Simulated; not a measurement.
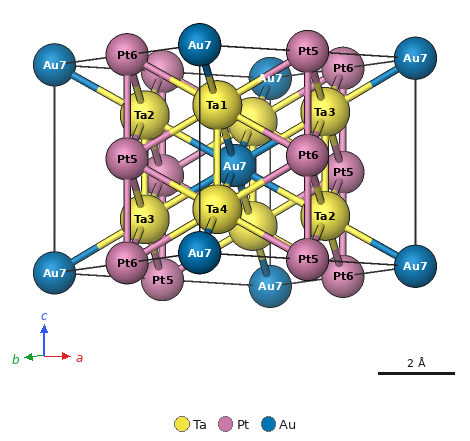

Figure 1. The input geometry (ball-and-stick view of the cell 2 times as large as that of the calculation, set on its symmetry axes, seen at an oblique angle; atoms are numbered from 1 in the order of the input). An atom can appear more than once, as a periodic image. Near neighbours in the periodic cell (some may lie outside the picture): Ta has 2 Au at 2.81 Å, 4 Pt at 2.81 Å and 2 Ta at 2.77 Å; Pt has 2 Pt at 2.77 Å and 8 Ta at 2.81 Å; Au has 8 Ta at 2.81 Å.

# Geometry relaxation of Ta$_{4}$Pt$_{2}$Au (part 1 of 2)

- system: Ta$_{4}$Pt$_{2}$Au (I4/mmm, 7 atoms in the cell)
- method: DFT PBE, scalar-relativistic, plane waves, PAW, no spin polarisation

The structure was made by a generator, so it may or may not be a known phase. Figures and captions count atoms from 1; the log counts them from 0 in places.

**The input**
```yaml
crystal:
  lattice:
    - [-3.4513399188, 3.4513399188, 2.7725567762]
    - [3.4513399188, -3.4513399188, 2.7725567762]
    - [3.4513399188, 3.4513399188, -2.7725567762]
  atoms:
    - { symbol: Ta, position: [0.0, 0.0, 0.5] }
    - { symbol: Ta, position: [0.5, 0.0, 0.0] }
    - { symbol: Ta, position: [0.0, 0.5, 0.0] }
    - { symbol: Ta, position: [0.5, 0.5, 0.5] }
    - { symbol: Pt, position: [0.0, 0.5, 0.5] }
    - { symbol: Pt, position: [0.5, 0.0, 0.5] }
    - { symbol: Au, position: [0.0, 0.0, 0.0] }
basis:
  ecutwfc: 420
kpoints:
  mp_grid: { grid: [10, 10, 10] }
hamiltonian:
  xc: pbe
scf:
  occupations: { method: gaussian, width: 0.1 }
output:
  forces: true
  stress: true
  eigenvalues: true
  write_density: true
  write_potential: true
  elf: true
  volumetric_format: npy
relax:
  adjacent_minimum: "off"
  f_tol: 0.01
  max_steps: 80
  cell: { stress_tol: 0.05 }
```

Run on 1 thread of Intel Xeon (Sapphire Rapids), 16 GiB of memory available, shared host.

Run as:
```bash
dft run input.yaml --threads 1 --pin off --max-ram 2560MiB --backend cpu --events-out ev --progress --plain --runs-dir out
```

**What the program printed**
```
Engine: dft, x86_64-unknown-linux-gnu
Pseudopotentials: kind: paw
Pseudopotential: Ta, paw, valence charge 13, recommended cutoff 420 eV (normal), Ta.paw
Pseudopotential: Pt, paw, valence charge 18, recommended cutoff 420 eV (normal), Pt.paw
Pseudopotential: Au, paw, valence charge 19, recommended cutoff 420 eV (normal), Au.paw
Functional definition: PBE
  parameter kappa = 0.804
  parameter beta = 0.06672455060314922
  exchange = pbe_x(kappa = kappa, mu = beta*pi^2/3)
  correlation = pbe_c(beta = beta)
Crystal: 7 atoms, lattice volume = 132.104 Å³
Basis set: ecut = 420 eV, 2581 PW (Γ), exchange–correlation on 80×80×80 points (8 copies of the dense FFT grid, shifted against one another)
Bands: 65, of which v1, the nominal top of the filled ones, is band 54 counted from 1 (53 counted from 0)
Symmetry: 16 space group operations
Space group: I4/mmm (ITA 139), of the structure as read, at distance tolerance 5.1e-5 Å
k-points: 102 of 1000
Non-local potential: Ta, projectors of the file, l = 0: 3, l = 1: 2, l = 2: 2, l = 3: 1
Non-local potential: Pt, projectors of the file, l = 0: 3, l = 1: 2, l = 2: 2, l = 3: 1
Non-local potential: Au, projectors of the file, l = 0: 3, l = 1: 2, l = 2: 2, l = 3: 1
PAW form: soft (Blöchl's): semilocal exchange-correlation on the pseudo side does not see the compensation charge
PAW one-centre angular grid: Ta, 590 points (default); XC on 64 Gauss nodes
PAW one-centre angular grid: Pt, 590 points (default); XC on 64 Gauss nodes
PAW one-centre angular grid: Au, 590 points (default); XC on 64 Gauss nodes
Initial density: superposition of atomic densities (neutral atoms: chi_scale 0, normalization atom), corrected by the library's trained network
Initial wavefunctions: pseudopotential atomic-orbital guess
Functional: x = pbe(κ = 0.804, μ = 0.2195149727645171), c = pbe(β = 0.06672455060314922)
SCF iter   1: F=—  HF=-77923.999221 eV  |F-HF|=—  |Δ(HF+E_count)|=         —  Δρ=6.23e-3  dr2=5.48e-2  ethr=1.77e-3  ⟨swp⟩=5.2  Hψ=21920  notcnv=0  defer=3
preconditioner: auto → Kerker (q_TF=auto, 2.634 Å⁻¹)  [metal: Δε(μ)=0.005 eV  Ē_g=5.682 eV  σ=0.100 eV  W_gap=0.03  n_scr=46 (ndim 8)  ℏωp=23.1 eV  f_vac=0.002  D(μ)=7.25/eV (n_scr^D=70)]
SCF iter   2: F=—  HF=-77923.993847 eV  |F-HF|=—  |Δ(HF+E_count)|=   5.37e-3  Δρ=3.58e-3  dr2=2.07e-2  ethr=5.12e-5  ⟨swp⟩=1.7  Hψ=8116  notcnv=0  defer=3
SCF iter   3: F=—  HF=-77923.989937 eV  |F-HF|=—  |Δ(HF+E_count)|=   3.91e-3  Δρ=6.37e-4  dr2=1.05e-3  ethr=1.94e-5  ⟨swp⟩=2.0  Hψ=8306  notcnv=0  defer=3
SCF iter   4: F=—  HF=-77923.989767 eV  |F-HF|=—  |Δ(HF+E_count)|=   1.69e-4  Δρ=2.07e-4  dr2=1.20e-4  ethr=9.81e-7  ⟨swp⟩=2.0  Hψ=8485  notcnv=0  defer=3
SCF iter   5: F=—  HF=-77923.989751 eV  |F-HF|=—  |Δ(HF+E_count)|=   1.66e-5  Δρ=9.18e-5  dr2=2.26e-5  ethr=1.12e-7  ⟨swp⟩=2.0  Hψ=8705  notcnv=0  defer=3
SCF iter   6: F=—  HF=-77923.989743 eV  |F-HF|=—  |Δ(HF+E_count)|=   8.04e-6  Δρ=3.20e-5  dr2=2.68e-6  ethr=2.12e-8  ⟨swp⟩=2.0  Hψ=8408  notcnv=0  defer=3
SCF iter   7: F=—  HF=-77923.989743 eV  |F-HF|=—  |Δ(HF+E_count)|=   9.39e-8  Δρ=1.09e-5  dr2=1.49e-7  ethr=2.50e-9  ⟨swp⟩=2.0  Hψ=8480  notcnv=0  defer=3
SCF iter   8: F=-77923.989743 eV  HF=-77923.989743 eV  |F-HF|=1.37e-9  |Δ(HF+E_count)|=   1.14e-8  Δρ=2.58e-6  dr2=9.98e-9  ethr=9.35e-11  ⟨swp⟩=13.4  Hψ=43582  notcnv=0
SCF 1 converged in 8 iterations: F = -77923.989743 eV  dr2 = 9.98e-9
  greatest PAW one-centre occupation: 1.000 electrons in one spin orbital (limit 2), on the Au atom at site 6 (counted from 0), in its partial waves of l = 0
relax step   1: F+E_penalty+E_count = -77923.98974276 eV  Δ(F+E_penalty+E_count) = +0.000e0 eV  max|allowed force component| = 1.007e-28 eV/Å  Δτ_max = 0.0000 Å  P = +0.153 GPa  Ω = 132.104 Å³  (8 SCF iters, dr2 threshold 1.00e-7 eV, accepted)
Crystal: 7 atoms, lattice volume = 132.491 Å³
Basis set: ecut = 420 eV, 2597 PW (Γ), exchange–correlation on 80×80×80 points (8 copies of the dense FFT grid, shifted against one another)
Initial density: handed on by an earlier stage of this run
Initial wavefunctions: those handed on with the density
iter 1 solved again at ethr=1.30e-6 eV; its pass at ethr=3.10e-3 eV (dr2=1.39e-3 eV) is discarded
SCF iter   1: F=—  HF=-77923.989550 eV  |F-HF|=—  |Δ(HF+E_count)|=         —  Δρ=7.30e-4  dr2=1.55e-3  ethr=1.30e-6  ⟨swp⟩=2.8  Hψ=26838  notcnv=0
preconditioner: auto → Kerker (q_TF=auto, 2.633 Å⁻¹)  [metal: Δε(μ)=0.003 eV  Ē_g=5.666 eV  σ=0.100 eV  W_gap=0.02  n_scr=46 (ndim 8)  ℏωp=23.0 eV  f_vac=0.003  D(μ)=7.20/eV (n_scr^D=70)]
SCF iter   2: F=—  HF=-77923.989348 eV  |F-HF|=—  |Δ(HF+E_count)|=   2.02e-4  Δρ=3.46e-4  dr2=3.73e-4  ethr=1.30e-6  ⟨swp⟩=1.1  Hψ=6638  notcnv=0
SCF iter   3: F=—  HF=-77923.989271 eV  |F-HF|=—  |Δ(HF+E_count)|=   7.71e-5  Δρ=6.55e-5  dr2=9.88e-6  ethr=3.48e-7  ⟨swp⟩=2.0  Hψ=9009  notcnv=0
SCF iter   4: F=—  HF=-77923.989260 eV  |F-HF|=—  |Δ(HF+E_count)|=   1.11e-5  Δρ=1.12e-5  dr2=1.42e-7  ethr=9.24e-9  ⟨swp⟩=2.0  Hψ=9254  notcnv=0
iter 5 did not close the SCF: its close was put off for the readings that it lacked (scf_convergence_deferred on its scf_iter line)
SCF iter   5: F=-77923.989260 eV  HF=-77923.989260 eV  |F-HF|=1.59e-8  |Δ(HF+E_count)|=   8.08e-9  Δρ=3.61e-6  dr2=2.43e-8  ethr=1.33e-10  ⟨swp⟩=2.0  Hψ=11975  notcnv=0
SCF iter   6: F=-77923.989260 eV  HF=-77923.989260 eV  |F-HF|=8.44e-10  |Δ(HF+E_count)|=   3.22e-9  Δρ=9.90e-7  dr2=2.22e-9  ethr=2.27e-11  ⟨swp⟩=6.3  Hψ=40437  notcnv=0
SCF 2 converged in 6 iterations: F = -77923.989260 eV  dr2 = 2.22e-9
relax step   2: F+E_penalty+E_count = -77923.98925979 eV  Δ(F+E_penalty+E_count) = +4.830e-4 eV  max|allowed force component| = 1.069e-28 eV/Å  Δτ_max = 0.0000 Å  P = -0.431 GPa  Ω = 132.491 Å³  energy of the carried Pulay correction = -1.476e-4 eV  (6 SCF iters, dr2 threshold 1.09e-7 eV, rejected (line search))
Crystal: 7 atoms, lattice volume = 132.203 Å³
iter 1 solved again at ethr=7.03e-7 eV; its pass at ethr=3.10e-3 eV (dr2=7.53e-4 eV) is discarded
SCF iter   1: F=—  HF=-77923.989917 eV  |F-HF|=—  |Δ(HF+E_count)|=         —  Δρ=5.35e-4  dr2=8.26e-4  ethr=7.03e-7  ⟨swp⟩=2.5  Hψ=26457  notcnv=0
preconditioner: auto → Kerker (q_TF=auto, 2.634 Å⁻¹)  [metal: Δε(μ)=0.003 eV  Ē_g=5.665 eV  σ=0.100 eV  W_gap=0.02  n_scr=46 (ndim 8)  ℏωp=23.1 eV  f_vac=0.003  D(μ)=7.20/eV (n_scr^D=70)]
SCF iter   2: F=—  HF=-77923.989815 eV  |F-HF|=—  |Δ(HF+E_count)|=   1.01e-4  Δρ=2.53e-4  dr2=1.99e-4  ethr=7.03e-7  ⟨swp⟩=1.1  Hψ=6640  notcnv=0
SCF iter   3: F=—  HF=-77923.989777 eV  |F-HF|=—  |Δ(HF+E_count)|=   3.87e-5  Δρ=4.84e-5  dr2=5.07e-6  ethr=1.86e-7  ⟨swp⟩=2.0  Hψ=9041  notcnv=0
SCF iter   4: F=—  HF=-77923.989759 eV  |F-HF|=—  |Δ(HF+E_count)|=   1.73e-5  Δρ=7.94e-6  dr2=7.36e-8  ethr=4.74e-9  ⟨swp⟩=2.0  Hψ=12119  notcnv=0
SCF iter   5: F=—  HF=-77923.989759 eV  |F-HF|=—  |Δ(HF+E_count)|=   5.03e-9  Δρ=2.42e-6  dr2=1.16e-8  ethr=6.88e-11  ⟨swp⟩=2.0  Hψ=11249  notcnv=0
SCF iter   6: F=—  HF=-77923.989759 eV  |F-HF|=—  |Δ(HF+E_count)|=   1.46e-9  Δρ=6.84e-7  dr2=1.02e-9  ethr=1.08e-11  ⟨swp⟩=2.0  Hψ=8750  notcnv=0
SCF iter   7: F=-77923.989759 eV  HF=-77923.989759 eV  |F-HF|=0.00e0  |Δ(HF+E_count)|=  5.82e-11  Δρ=1.62e-7  dr2=4.26e-11  ethr=1.00e-12  ⟨swp⟩=5.2  Hψ=34177  notcnv=0
SCF 3 converged in 7 iterations: F = -77923.989759 eV  dr2 = 4.26e-11
relax step   3: F+E_penalty+E_count = -77923.98975943 eV  Δ(F+E_penalty+E_count) = -1.666e-5 eV  max|allowed force component| = 9.607e-29 eV/Å  Δτ_max = 0.0000 Å  P = -0.001 GPa  Ω = 132.203 Å³  energy of the carried Pulay correction = -3.791e-5 eV  (7 SCF iters, accepted)
Initial wavefunctions: pseudopotential atomic-orbital guess (no wavefunctions were taken with the density)
iter 1 solved again at ethr=9.68e-8 eV; its pass at ethr=3.10e-3 eV (dr2=1.04e-4 eV) is discarded
SCF iter   1: F=—  HF=-77923.989809 eV  |F-HF|=—  |Δ(HF+E_count)|=         —  Δρ=2.49e-6  dr2=4.14e-9  ethr=9.68e-8  ⟨swp⟩=4.0  Hψ=40476  notcnv=0
eigensolver tolerance schedule: the retry pair's looser diagonalisation over-reported the residual by 25000.09 of it (diagonalisation noise at 3.56 of the residual, at the tolerance the schedule requests for it); recorded, not acted on — ethr = c·dr2/N_el stays at c = 1.0e-1
preconditioner: auto → Kerker (q_TF=auto, 2.634 Å⁻¹)  [metal: Δε(μ)=0.005 eV  Ē_g=5.671 eV  σ=0.100 eV  W_gap=0.03  n_scr=46 (ndim 8)  ℏωp=23.1 eV  f_vac=0.003  D(μ)=7.19/eV (n_scr^D=70)]
SCF iter   2: F=—  HF=-77923.989805 eV  |F-HF|=—  |Δ(HF+E_count)|=   3.56e-6  Δρ=1.28e-6  dr2=1.15e-9  ethr=3.87e-12  ⟨swp⟩=4.0  Hψ=18251  notcnv=0
SCF iter   3: F=—  HF=-77923.989805 eV  |F-HF|=—  |Δ(HF+E_count)|=  2.91e-11  Δρ=7.96e-7  dr2=4.09e-10  ethr=1.07e-12  ⟨swp⟩=1.1  Hψ=6643  notcnv=0
iter 4 did not close the SCF: its close was put off for the readings that it lacked (scf_convergence_deferred on its scf_iter line)
SCF iter   4: F=-77923.989805 eV  HF=-77923.989805 eV  |F-HF|=1.46e-11  |Δ(HF+E_count)|=  5.82e-11  Δρ=7.16e-8  dr2=5.64e-12  ethr=1.00e-12  ⟨swp⟩=2.0  Hψ=7235  notcnv=0
iter 5 did not close the SCF: its close was put off for the readings that it lacked (scf_convergence_deferred on its scf_iter line)
SCF iter   5: F=-77923.989805 eV  HF=-77923.989805 eV  |F-HF|=2.91e-11  |Δ(HF+E_count)|=  4.37e-11  Δρ=1.84e-8  dr2=9.53e-13  ethr=1.00e-12  ⟨swp⟩=1.0  Hψ=6630  notcnv=0
iter 6 did not close the SCF: its close was put off for the readings that it lacked (scf_convergence_deferred on its scf_iter line)
SCF iter   6: F=-77923.989805 eV  HF=-77923.989805 eV  |F-HF|=1.46e-11  |Δ(HF+E_count)|=    0.00e0  Δρ=1.08e-8  dr2=2.55e-13  ethr=1.00e-12  ⟨swp⟩=1.0  Hψ=6630  notcnv=0
iter 7 did not close the SCF: its close was put off for the readings that it lacked (scf_convergence_deferred on its scf_iter line)
SCF iter   7: F=-77923.989805 eV  HF=-77923.989805 eV  |F-HF|=4.37e-11  |Δ(HF+E_count)|=  2.91e-11  Δρ=4.58e-9  dr2=5.33e-14  ethr=1.00e-12  ⟨swp⟩=1.0  Hψ=6630  notcnv=0
SCF iter   8: F=-77923.989805 eV  HF=-77923.989805 eV  |F-HF|=1.46e-11  |Δ(HF+E_count)|=  2.91e-11  Δρ=1.10e-9  dr2=2.81e-15  ethr=1.00e-12  ⟨swp⟩=3.0  Hψ=21634  notcnv=0
SCF 4 converged in 8 iterations: F = -77923.989805 eV  dr2 = 2.81e-15
relax step   4: F+E_penalty+E_count = -77923.98980523 eV  Δ(F+E_penalty+E_count) = -4.580e-5 eV  max|allowed force component| = 9.590e-29 eV/Å  Δτ_max = 0.0000 Å  P = -0.001 GPa  Ω = 132.203 Å³  stress off target by 3.38e-3 GPa  SCF on the basis re-selected at this cell (its energy is not comparable with the rows above)  (8 SCF iters)
```

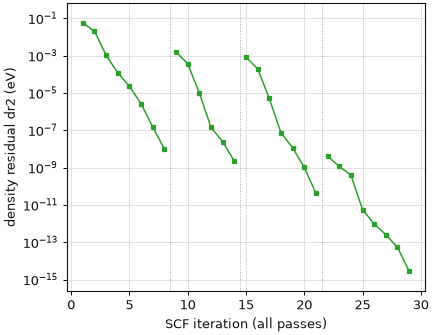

Figure 2. Convergence of the self-consistent field: density residual dr2 against the SCF iteration. The dotted lines part the SCF passes of the relaxation: geometry steps, rejected trials and re-solves on a re-selected basis. The passes take 8, 6, 7 and 8 iterations.

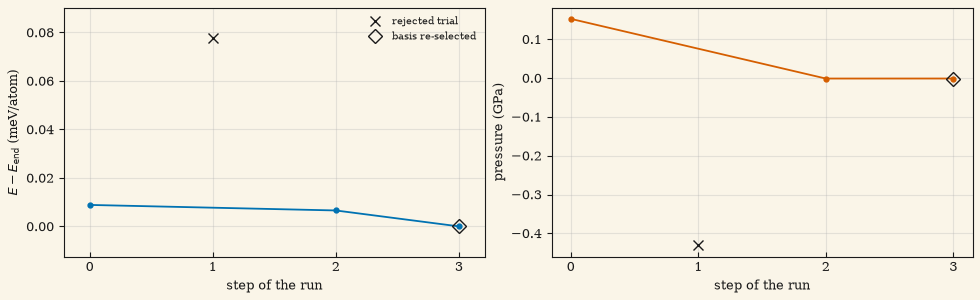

Figure 3. Progress of the relaxation, step by step (the first geometry is step 0 here and step 1 in the log). The atoms keep their places relative to the cell (all moves are under 0.005 Å). Cell: a = b 6.903 → 6.904 Å (0.0 %), c 5.545 → 5.548 Å (0.0 %). Volume +0.1 %. The space group stays I4/mmm (No. 139). Over 2 geometry steps the energy falls by next to nothing (0.0 meV per atom). All forces vanish by symmetry, so only the cell relaxes. The pressure goes from 0.15 to 0.00 GPa. The line search rejected the trial step at point 1 (counted from 0) and went back. A last SCF at the same geometry on a re-selected plane-wave basis shifts the energy by next to nothing (0.0 meV per atom). (Atoms are counted from 1 in the order of the input.)

```
basis re-selected at this cell: Δ(F+E_penalty+E_count) = -4.580e-5 eV, ΔP = +0.000 GPa vs the last step (what re-selecting the basis moved, of the pressure what is left beyond the Pulay correction that the steps carried, after the strain that the cell walked since its last selection, with what the two solves' SCF thresholds leave and, on support functions, any second-order correction that the steps lacked; it is no measure of the basis error at this ecutwfc). This SCF's stress stands 3.38e-3 GPa from its target on what of the cell is left free (relax.cell.stress_tol is 5.00e-2 GPa) and its largest allowed force component is 9.59e-29 eV/Å (relax.f_tol is 1.00e-2 eV/Å): within both
SCF converged after 8 iterations
Free energy (F): -77923.989805 eV
Harris-Foulkes:  -77923.989805 eV  (|F-HF|=1.46e-11)
Internal energy: -77923.953874 eV  (E = F + TS)
E sigma→0 (E₀):  -77923.971839 eV
Entropy (-TS):   -0.035932 eV (-5.133 meV/atom)
Fermi energy:    18.551828 eV
```

The PBE cell relaxation behind this (7 atoms in its input) took 3.9 min of wall time on one thread of Intel Xeon Platinum 8488C (Sapphire Rapids). The machine was shared, and the program was a development build.
